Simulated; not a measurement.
# Geometry relaxation of H₃BrO₂

The run: geometry relaxation of H₃BrO₂, SMILES Br.OO. Method and program: RKS PBE0-D4/def2-TZVP.

Figures and captions count atoms from 1; the log counts them from 0 in places.

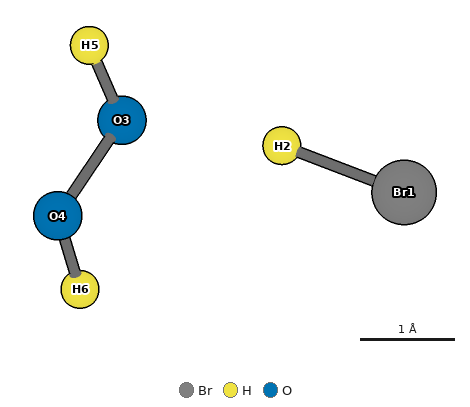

Figure 1. The structure as given in the input (ball-and-stick view, seen on its broad side; atoms are numbered from 1 in the order of the input). Bond lengths as drawn: Br–H 1.47 Å, H–O 0.98 Å and O–O 1.46 Å.

The input
```yaml
crystal:
  periodic: [false, false, false]
  atoms:
    - {symbol: Br, position_ang: [0.158323, -0.105277, -2.519039]}
    - {symbol: H, position_ang: [0.212117, 0.339590, -1.122509]}
    - {symbol: O, position_ang: [0.051874, 0.608090, 0.646335]}
    - {symbol: O, position_ang: [-0.212056, -0.753740, 1.114044]}
    - {symbol: H, position_ang: [0.940373, 0.733270, 1.042440]}
    - {symbol: H, position_ang: [-1.150632, -0.821932, 0.838729]}
basis:
  gaussian: {orbitals: def2-TZVP}
hamiltonian: {xc: pbe0, dispersion: d4}
relax: {f_tol: 0.005, max_steps: 200}
```

Machine: 4 threads of Arm Neoverse V1, 23 GiB of memory available, shared host.

Run as:
```bash
dft run in.yaml --threads 4 --pin off --events-out ev --progress --plain --max-ram 9574MiB
```

Output
```
Functional definition: PBE0
  name "PBE0"
  cite "Adamo & Barone, J. Chem. Phys. 110, 6158 (1999) doi:10.1063/1.478522"
  cite "Perdew, Burke & Ernzerhof, Phys. Rev. Lett. 77, 3865 (1996) doi:10.1103/PhysRevLett.77.3865"
  parent pbe
  parameter a = 0.25
  parameter kappa = 0.804
  parameter beta = 0.06672455060314922
  exchange = (1 - a)*pbe_x(kappa = kappa, mu = beta*pi^2/3) + a*exact_x
  correlation = pbe_c(beta = beta)
847 factors; their error is unknown
mean field evaluation 1: about -74173.6268 eV, gradient 3.4e1 eV
mean field evaluation 2: about -74173.0820 eV, gradient 3.9e1 eV
mean field evaluation 4: about -74175.5273 eV, gradient 9.2e-1 eV
mean field evaluation 8: about -74175.5287 eV, gradient 1.4e-2 eV
mean field evaluation 16: about -74175.9723 eV, gradient 8.5e-5 eV
mean field -74175.97225751 eV, -2725.9167021838 hartree, gradient 2.3e-5 eV, S^2 0.000000; 0 other end points of the search recorded, 0 dependent functions left out
the calculation of the forces begins
reference -74175.97227974 eV, -2725.9167030005 hartree; 27, 27 occupied and 101, 101 virtual orbitals, 847 factors
relax step   1: F+E_penalty+E_count = -74176.02519476 eV  Δ(F+E_penalty+E_count) = +0.000e0 eV  max|allowed force component| = 7.512e-1 eV/Å  Δτ_max = 0.0000 Å  (27 SCF iters, accepted)
these checks for a lower state are left out or cut short: starts, cluster_reference, orbital_swaps, neighbouring_geometries, increment
847 factors; their error is unknown
mean field -74175.99963497 eV, -2725.9177082868 hartree, gradient 2.1e-5 eV, S^2 0.000000; 0 other end points of the search recorded, 0 dependent functions left out
[... from here on the field's lines of each further geometry are left out, up to the last ...]
relax step   2: F+E_penalty+E_count = -74176.05199159 eV  Δ(F+E_penalty+E_count) = -2.680e-2 eV  max|allowed force component| = 4.235e-1 eV/Å  Δτ_max = 0.0396 Å  (29 SCF iters, accepted)
relax step   3: F+E_penalty+E_count = -74176.06333084 eV  Δ(F+E_penalty+E_count) = -1.134e-2 eV  max|allowed force component| = 9.828e-2 eV/Å  Δτ_max = 0.0574 Å  (30 SCF iters, accepted)
relax step   4: F+E_penalty+E_count = -74176.06843470 eV  Δ(F+E_penalty+E_count) = -5.104e-3 eV  max|allowed force component| = 1.666e-1 eV/Å  Δτ_max = 0.0588 Å  (30 SCF iters, accepted)
relax step   5: F+E_penalty+E_count = -74176.06136234 eV  Δ(F+E_penalty+E_count) = +7.072e-3 eV  max|allowed force component| = 1.466e0 eV/Å  Δτ_max = 0.1997 Å  (36 SCF iters, rejected (line search))
relax step   6: F+E_penalty+E_count = -74176.08050619 eV  Δ(F+E_penalty+E_count) = -1.207e-2 eV  max|allowed force component| = 1.393e-1 eV/Å  Δτ_max = 0.0998 Å  (31 SCF iters, accepted)
relax step   7: F+E_penalty+E_count = -74176.08555081 eV  Δ(F+E_penalty+E_count) = -5.045e-3 eV  max|allowed force component| = 7.889e-1 eV/Å  Δτ_max = 0.0976 Å  (30 SCF iters, accepted)
relax step   8: F+E_penalty+E_count = -74176.09771430 eV  Δ(F+E_penalty+E_count) = -1.216e-2 eV  max|allowed force component| = 2.677e-1 eV/Å  Δτ_max = 0.1500 Å  (29 SCF iters, accepted)
relax step   9: F+E_penalty+E_count = -74176.10016597 eV  Δ(F+E_penalty+E_count) = -2.452e-3 eV  max|allowed force component| = 1.359e-1 eV/Å  Δτ_max = 0.0132 Å  (31 SCF iters, accepted)
relax step  10: F+E_penalty+E_count = -74176.10108301 eV  Δ(F+E_penalty+E_count) = -9.170e-4 eV  max|allowed force component| = 4.930e-1 eV/Å  Δτ_max = 0.1441 Å  (31 SCF iters, accepted)
relax step  11: F+E_penalty+E_count = -74176.10538146 eV  Δ(F+E_penalty+E_count) = -4.298e-3 eV  max|allowed force component| = 1.664e-1 eV/Å  Δτ_max = 0.0405 Å  (30 SCF iters, accepted)
relax step  12: F+E_penalty+E_count = -74176.10609380 eV  Δ(F+E_penalty+E_count) = -7.123e-4 eV  max|allowed force component| = 2.593e-2 eV/Å  Δτ_max = 0.0250 Å  (31 SCF iters, accepted)
relax step  13: F+E_penalty+E_count = -74176.10619428 eV  Δ(F+E_penalty+E_count) = -1.005e-4 eV  max|allowed force component| = 1.188e-2 eV/Å  Δτ_max = 0.0104 Å  (31 SCF iters, accepted)
relax step  14: F+E_penalty+E_count = -74176.10624395 eV  Δ(F+E_penalty+E_count) = -4.968e-5 eV  max|allowed force component| = 2.920e-3 eV/Å  Δτ_max = 0.0103 Å  (31 SCF iters, accepted)
relax step  15: F+E_penalty+E_count = -74176.10626678 eV  Δ(F+E_penalty+E_count) = -2.283e-5 eV  max|allowed force component| = 5.093e-3 eV/Å  Δτ_max = 0.0139 Å  (31 SCF iters, accepted)
the calculation of the forces begins
reference -74176.05793049 eV, -2725.9198506076 hartree; 27, 27 occupied and 101, 101 virtual orbitals, 847 factors
relax step  16: F+E_penalty+E_count = -74176.10626841 eV  Δ(F+E_penalty+E_count) = -1.633e-6 eV  max|allowed force component| = 1.175e-3 eV/Å  Δτ_max = 0.0025 Å  (32 SCF iters, accepted)
847 factors; their error is unknown
mean field evaluation 128: about -74176.0579 eV, gradient 1.7e-4 eV
```

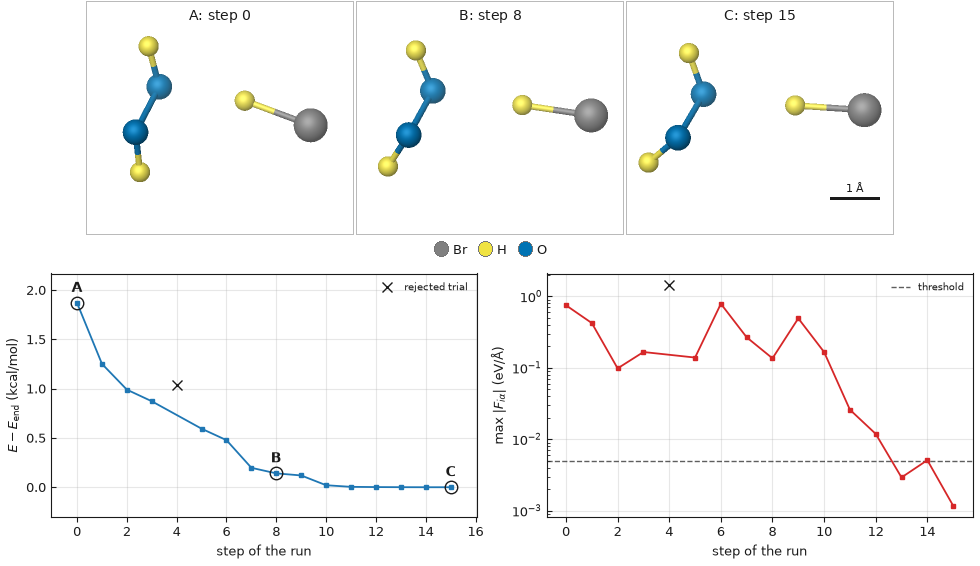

Figure 2. Frames of the relaxation (ball-and-stick view, seen at a tilt) above the curves, on which the letters mark them (the first geometry is step 0 here and step 1 in the log).

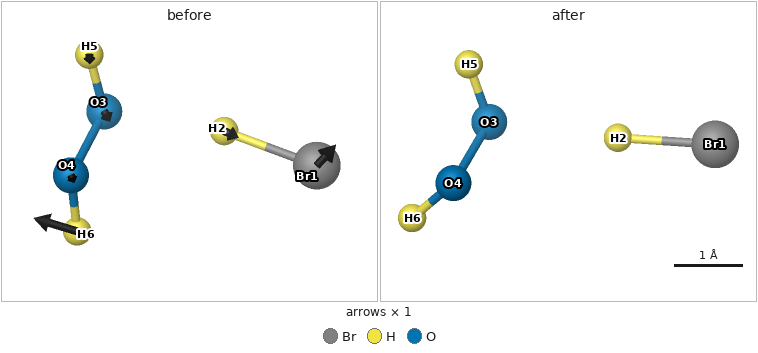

Figure 3. Before (left) and after (right) the relaxation, at one scale (ball-and-stick view, seen at a tilt). The black arrows give the displacements, at true length. After 15 geometry steps the energy has fallen by 1.87 kcal/mol. The largest force component goes from 0.75 to 0.0012 eV/Å. The line search rejected the trial step at point 4 (counted from 0) and went back. H6 moves most after the best rigid fit: 0.68 Å. Largest moves by element: H 0.68 Å, Br 0.43 Å, O 0.19 Å. Among the contacts that change: O3–O4 1.464 → 1.424 Å, Br1–H2 1.467 → 1.438 Å, O3–H5 0.981 → 0.966 Å. Among the angles that change: O4–O3–H5 98.8° → 101.6°, O3–O4–H6 98.5° → 100.9°. (Atoms are counted from 1 in the order of the input.)

```
mean field -74176.05790732 eV, -2725.9198497561 hartree, gradient 2.1e-5 eV, S^2 0.000000; 1 other end points of the search recorded, 0 dependent functions left out
the calculation of the forces begins
reference -74176.05793049 eV, -2725.9198506076 hartree; 27, 27 occupied and 101, 101 virtual orbitals, 847 factors
Total energy: -74176.10629158 eV, -2725.9216278450 hartree
Atom 0 at     0.417050     0.133450    -2.763492 Å, force    -0.000392     0.000203    -0.000533 eV/Å
Atom 1 at     0.199028     0.241630    -1.345915 Å, force     0.001027    -0.000570     0.001018 eV/Å
Atom 2 at    -0.022570     0.465472     0.543313 Å, force    -0.001175     0.000289     0.001082 eV/Å
Atom 3 at    -0.272368    -0.840538     1.052278 Å, force    -0.001025    -0.000074     0.000209 eV/Å
Atom 4 at     0.791671     0.701908     1.006468 Å, force     0.000418     0.000096    -0.000913 eV/Å
Atom 5 at    -1.112812    -0.701921     1.507348 Å, force     0.001147     0.000056    -0.000862 eV/Å
Dipole moment:    -0.079966     0.136121     0.768081 e Å
```

Trajectory as extended XYZ (Å, eV, eV/Å), 16 frames, from step=1 to step=16
```
6
Properties=species:S:1:pos:R:3:forces:R:3 step=1 energy=-74176.02519
Br    0.1583   -0.1053   -2.5190    0.0248   0.1436   0.3653
H     0.2121    0.3396   -1.1225   -0.0414  -0.1631  -0.4272
O     0.0519    0.6081    0.6463    0.5834  -0.6839   0.5817
O    -0.2121   -0.7537    1.1140   -0.5708   0.7512  -0.4965
H     0.9404    0.7333    1.0424   -0.6651  -0.0563  -0.2566
H    -1.1506   -0.8219    0.8387    0.6690   0.0084   0.2333
6
Properties=species:S:1:pos:R:3:forces:R:3 step=2 energy=-74176.05199
Br    0.1565   -0.0914   -2.5435    0.0017   0.0543   0.1204
H     0.2034    0.3213   -1.1522    0.0093  -0.0704  -0.1767
O     0.0703    0.5910    0.6396    0.2362  -0.4008   0.3669
O    -0.2167   -0.7408    1.1353   -0.1702   0.4235  -0.2838
H     0.9248    0.7360    1.0787   -0.2771   0.0095  -0.1397
H    -1.1383   -0.8161    0.8422    0.2000  -0.0161   0.1130
6
Properties=species:S:1:pos:R:3:forces:R:3 step=3 energy=-74176.06333
Br    0.1683   -0.0735   -2.5718   -0.0010  -0.0118  -0.0784
H     0.2119    0.3008   -1.1830    0.0074   0.0154   0.0466
O     0.0635    0.5834    0.6529   -0.0240  -0.0118  -0.0622
O    -0.2065   -0.7444    1.1139   -0.0248  -0.0542  -0.0270
H     0.9072    0.7354    1.0906    0.0983   0.0895   0.0720
H    -1.1444   -0.8017    0.8974   -0.0559  -0.0271   0.0489
6
Properties=species:S:1:pos:R:3:forces:R:3 step=4 energy=-74176.06843
Br    0.1796   -0.0556   -2.6156    0.0012  -0.0051  -0.0580
H     0.2236    0.2961   -1.2226    0.0026   0.0058   0.0610
O     0.0651    0.5672    0.6502    0.0140   0.0967  -0.1157
O    -0.2063   -0.7518    1.1232   -0.0723  -0.1666  -0.0083
H     0.8939    0.7413    1.1098    0.0382   0.0572   0.0595
H    -1.1558   -0.7973    0.9549    0.0163   0.0119   0.0615
6
Properties=species:S:1:pos:R:3:forces:R:3 step=5 energy=-74176.06136 accepted=F
Br    0.2163    0.0004   -2.7199    0.0103   0.0112   0.0187
H     0.2604    0.2712   -1.3096   -0.0120  -0.0098   0.0278
O     0.0668    0.5248    0.6240    0.3763   0.3057   0.0523
O    -0.1970   -0.7884    1.0992   -1.4664  -0.2334   0.1004
H     0.8459    0.7621    1.1571   -0.3614  -0.0974  -0.1815
H    -1.1924   -0.7702    1.1493    1.4532   0.0236  -0.0176
6
Properties=species:S:1:pos:R:3:forces:R:3 step=6 energy=-74176.08051
Br    0.1901   -0.0262   -2.6674    0.0070   0.0099   0.0059
H     0.2472    0.2793   -1.2626    0.0001  -0.0113   0.0069
O     0.0757    0.5411    0.6246    0.0847   0.0595  -0.0162
O    -0.2037   -0.7733    1.1074   -0.1192  -0.1028  -0.0345
H     0.8607    0.7577    1.1461   -0.1119  -0.0136  -0.0215
H    -1.1699   -0.7787    1.0519    0.1393   0.0583   0.0595
6
Properties=species:S:1:pos:R:3:forces:R:3 step=7 energy=-74176.08555
Br    0.2037   -0.0078   -2.6940    0.0116   0.0108   0.0148
H     0.2633    0.2669   -1.2832   -0.0029  -0.0084  -0.0133
O     0.0776    0.5269    0.6027    0.2059   0.0584   0.1095
O    -0.1982   -0.7971    1.0590   -0.7889   0.0150   0.0298
H     0.8284    0.7645    1.1695   -0.2086  -0.0517  -0.1263
H    -1.1749   -0.7534    1.1460    0.7830  -0.0241  -0.0145
6
Properties=species:S:1:pos:R:3:forces:R:3 step=8 energy=-74176.09771
Br    0.3216    0.0676   -2.7055   -0.0138   0.0000   0.0584
H     0.1941    0.2338   -1.2779    0.0414   0.0159  -0.0875
O     0.0362    0.5070    0.5708   -0.0236  -0.0105   0.0205
O    -0.2236   -0.8114    1.0499   -0.1937   0.0019   0.0483
H     0.8319    0.7412    1.0682   -0.0780  -0.0564  -0.0035
H    -1.1602   -0.7381    1.2945    0.2677   0.0490  -0.0362
6
Properties=species:S:1:pos:R:3:forces:R:3 step=9 energy=-74176.10017
Br    0.3195    0.0666   -2.7102   -0.0081  -0.0020   0.0246
H     0.2009    0.2369   -1.2841    0.0330   0.0154  -0.0534
O     0.0340    0.5044    0.5688    0.0053  -0.0121   0.0085
O    -0.2237   -0.8140    1.0467   -0.1359  -0.0031   0.0108
H     0.8225    0.7367    1.0759   -0.0173   0.0088  -0.0010
H    -1.1532   -0.7306    1.3029    0.1230  -0.0069   0.0106
6
Properties=species:S:1:pos:R:3:forces:R:3 step=10 energy=-74176.10108
Br    0.3639    0.0974   -2.7496    0.0092   0.0205   0.0667
H     0.2396    0.2714   -1.3232   -0.0263  -0.0384  -0.0716
O    -0.0080    0.4721    0.5471    0.0330  -0.0322   0.0340
O    -0.2529   -0.8366    1.0587   -0.4660   0.1033   0.1693
H     0.7991    0.7148    1.0208   -0.0430  -0.0099   0.0064
H    -1.1417   -0.7191    1.4461    0.4930  -0.0433  -0.2049
6
Properties=species:S:1:pos:R:3:forces:R:3 step=11 energy=-74176.10538
Br    0.3790    0.1043   -2.7473   -0.0025   0.0032   0.0448
H     0.2103    0.2434   -1.3234    0.0047   0.0030  -0.0521
O    -0.0075    0.4862    0.5541    0.0179  -0.0599   0.0160
O    -0.2572   -0.8339    1.0321   -0.1664   0.0707   0.0503
H     0.7985    0.7116    1.0362    0.0089   0.0280  -0.0065
H    -1.1233   -0.7115    1.4483    0.1373  -0.0450  -0.0526
6
Properties=species:S:1:pos:R:3:forces:R:3 step=12 energy=-74176.10609
Br    0.3917    0.1128   -2.7515    0.0039   0.0004  -0.0110
H     0.2089    0.2471   -1.3312   -0.0031   0.0002   0.0027
O    -0.0124    0.4759    0.5478    0.0060   0.0204  -0.0005
O    -0.2653   -0.8362    1.0374   -0.0027  -0.0259   0.0069
H     0.7947    0.7086    1.0251   -0.0004   0.0030  -0.0022
H    -1.1177   -0.7082    1.4725   -0.0037   0.0019   0.0042
6
Properties=species:S:1:pos:R:3:forces:R:3 step=13 energy=-74176.10619
Br    0.3989    0.1173   -2.7573    0.0017   0.0014  -0.0010
H     0.2060    0.2467   -1.3378   -0.0012  -0.0011  -0.0010
O    -0.0151    0.4742    0.5485   -0.0035  -0.0119   0.0047
O    -0.2676   -0.8380    1.0416    0.0090   0.0112  -0.0065
H     0.7942    0.7069    1.0222   -0.0003  -0.0014  -0.0005
H    -1.1164   -0.7070    1.4827   -0.0056   0.0018   0.0043
6
Properties=species:S:1:pos:R:3:forces:R:3 step=14 energy=-74176.10624
Br    0.4059    0.1240   -2.7610    0.0008   0.0008  -0.0003
H     0.2035    0.2441   -1.3421   -0.0003  -0.0003   0.0006
O    -0.0178    0.4707    0.5470    0.0010   0.0015  -0.0004
O    -0.2694   -0.8388    1.0460   -0.0029  -0.0021   0.0019
H     0.7929    0.7050    1.0173   -0.0002   0.0005  -0.0019
H    -1.1151   -0.7049    1.4927    0.0016  -0.0004   0.0001
6
Properties=species:S:1:pos:R:3:forces:R:3 step=15 energy=-74176.10627
Br    0.4148    0.1325   -2.7639    0.0006  -0.0002  -0.0004
H     0.2013    0.2411   -1.3457   -0.0012   0.0006   0.0019
O    -0.0225    0.4669    0.5446   -0.0009  -0.0009  -0.0010
O    -0.2725   -0.8402    1.0506   -0.0032   0.0005   0.0028
H     0.7918    0.7024    1.0082   -0.0004  -0.0009   0.0001
H    -1.1129   -0.7027    1.5062    0.0051   0.0009  -0.0034
6
Properties=species:S:1:pos:R:3:forces:R:3 step=16 energy=-74176.10627
Br    0.4170    0.1335   -2.7635   -0.0004   0.0002  -0.0005
H     0.1990    0.2416   -1.3459    0.0010  -0.0006   0.0010
O    -0.0226    0.4655    0.5433   -0.0012   0.0003   0.0011
O    -0.2724   -0.8405    1.0523   -0.0010  -0.0001   0.0002
H     0.7917    0.7019    1.0065    0.0004   0.0001  -0.0009
H    -1.1128   -0.7019    1.5073    0.0011   0.0001  -0.0009
```

Results in brief

| quantity | value |
| --- | --- |
| outcome | converged |
| total energy | −74176.1063 eV |
| mean-field energy | −74176.0579 eV |
| dispersion energy | −0.0484 eV |
| SCF solution under orbital rotations | stable |
| largest force (length of the vector) at the end | 0.002 eV/Å |
| dipole moment | 3.77 D |
| wall time | 16 s (CPU time 59 s) |
| peak memory | 0.23 GiB |
